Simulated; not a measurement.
**Single-point calculation of CHB$_{2}$**

The run: single-point calculation of CHB$_{2}$, multiplicity 2. Method and program: UKS PBE-D4/def2-TZVPP.

The geometry comes from this level: PBE0-D4/def2-TZVP.

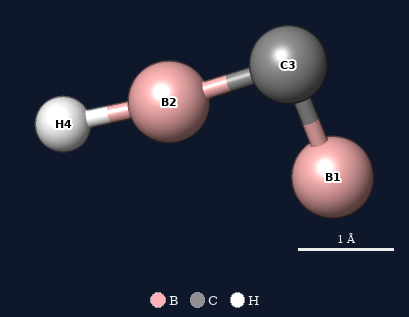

Fig. 1: The structure (ball-and-stick view, seen at a tilt; atoms are numbered from 1 in the order of the input).

Results in brief:

- outcome: converged
- total energy: −2397.9987 eV
- mean-field energy: −2397.9442 eV
- dispersion energy: −0.0545 eV
- ⟨S²⟩: 0.758
- SCF solution under orbital rotations: stable
- hardware: 2 threads of Arm Neoverse V1, 23 GiB of memory available, shared host
- wall time: 1.2 s (CPU time 2.2 s)
- peak memory: 0.14 GiB

The input:
```yaml
crystal:
  periodic: [false, false, false]
  atoms:
    - {symbol: B, position_ang: [1.193186, -0.213390, -0.122994]}
    - {symbol: B, position_ang: [-0.189248, -0.254553, 1.181642]}
    - {symbol: C, position_ang: [-0.153303, 0.068232, -0.154666]}
    - {symbol: H, position_ang: [-0.333599, -0.506895, 2.322016]}
basis:
  gaussian: {orbitals: def2-TZVPP}
magnetization: {spin_polarized: true, initial_magnetization: 1}
hamiltonian: {xc: pbe, dispersion: d4}
```

Launch command:
```bash
dft run in.yaml --threads 2 --pin off --events-out ev --progress --plain --max-ram 4352MiB
```

Output:
```
Functional definition: PBE
  name "PBE"
  cite "Perdew, Burke & Ernzerhof, Phys. Rev. Lett. 77, 3865 (1996) doi:10.1103/PhysRevLett.77.3865"
  parent pbe
  parameter kappa = 0.804
  parameter beta = 0.06672455060314922
  exchange = pbe_x(kappa = kappa, mu = beta*pi^2/3)
  correlation = pbe_c(beta = beta)
577 factors; their error is unknown
mean field evaluation 1: about -2386.3257 eV, gradient 4.8e1 eV
mean field evaluation 2: about -2332.7962 eV, gradient 8.8e1 eV
mean field evaluation 4: about -2396.9494 eV, gradient 1.3e1 eV
mean field evaluation 8: about -2397.9503 eV, gradient 7.9e-2 eV
mean field evaluation 16: about -2397.9441 eV, gradient 2.0e-4 eV
mean field -2397.94412019 eV, -88.1228210320 hartree, gradient 3.4e-5 eV, S^2 0.758479; 0 other end points of the search recorded, 0 dependent functions left out
reference -2397.94415729 eV, -88.1228223955 hartree; 9, 8 occupied and 98, 99 virtual orbitals, 577 factors
Total energy: -2397.99869799 eV, -88.1248267291 hartree
```
